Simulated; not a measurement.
# How the magnetic order of GdZn melts

GdZn (space group Pm3̄m, No. 221), with a = 3.618 Å. Classical Heisenberg spins (512 of them), simulated by Monte Carlo with exchange couplings computed with PBEsol with a Hubbard term (U − J = 6.0 eV on Gd, a chosen value on which the result depends).

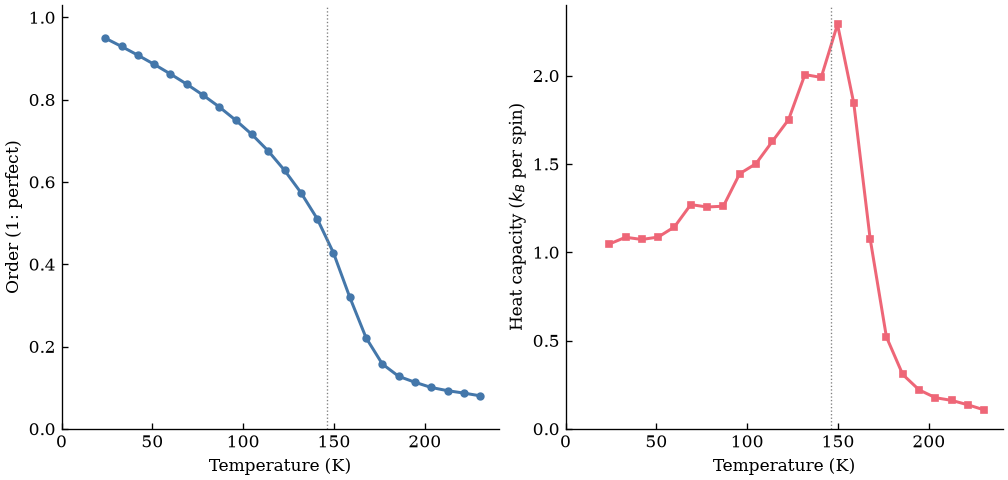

The heat capacity peaks near 146 K, where the ferromagnetic order breaks down; the grid of temperatures makes this uncertain by some 9 K. Mean-field theory with the same couplings puts the transition at 186 K, about 30 % higher, because it leaves out the fluctuations of neighbouring spins. Couplings and temperature belong to the order that was computed; the real material may order differently. Above the peak a little order remains because the simulated piece of crystal is finite, and the scatter of the points is statistical. Towards low temperature the heat capacity tends to one k_B per spin, not to zero: the spins are classical vectors.

Run time: 4.1 min on 4 threads of Arm Neoverse V2, shared host (SCF, exchange couplings and bands, from a saved state, PBEsol+U, spin-polarised, GdZn, 2 atoms, k-mesh 10×10×10, cutoff 420 eV). The earlier runs whose files it reads are not counted.
